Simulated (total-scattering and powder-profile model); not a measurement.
# ScAl₃ on a powder diffractometer, simulated

ScAl₃ (space group Pm3̄m, No. 221), with a = 4.088 Å (computed by DFT). The scan is simulated, not measured: kinematic lines for Cu Kα₁ and Kα₂ radiation, an instrument's peak width, crystallites of 25 nm and a microstrain of 0.02 %, a background and counting noise; each point is the mean of eight steps.

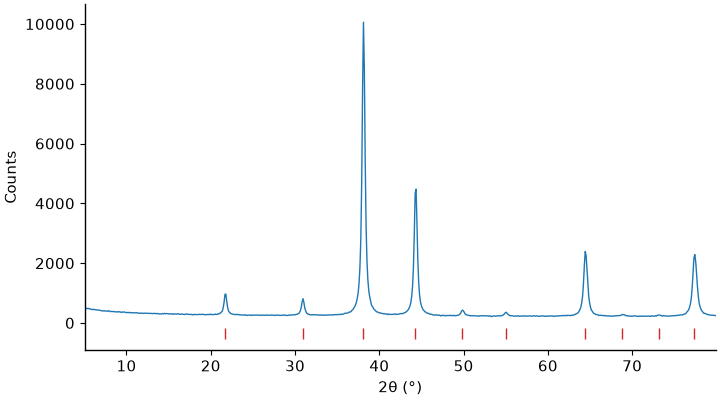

The ticks mark the lines that reach 0.4 % of the strongest; all six that reach 3 % of the strongest form maxima of their own. The highest peak, at 38.13°, is (111) with d = 2.360 Å. Kα₂ sets a second peak of half the height beside each line, 0.23° higher for (311) at 77.4°, where a line is 0.46° wide, so that the two merge.
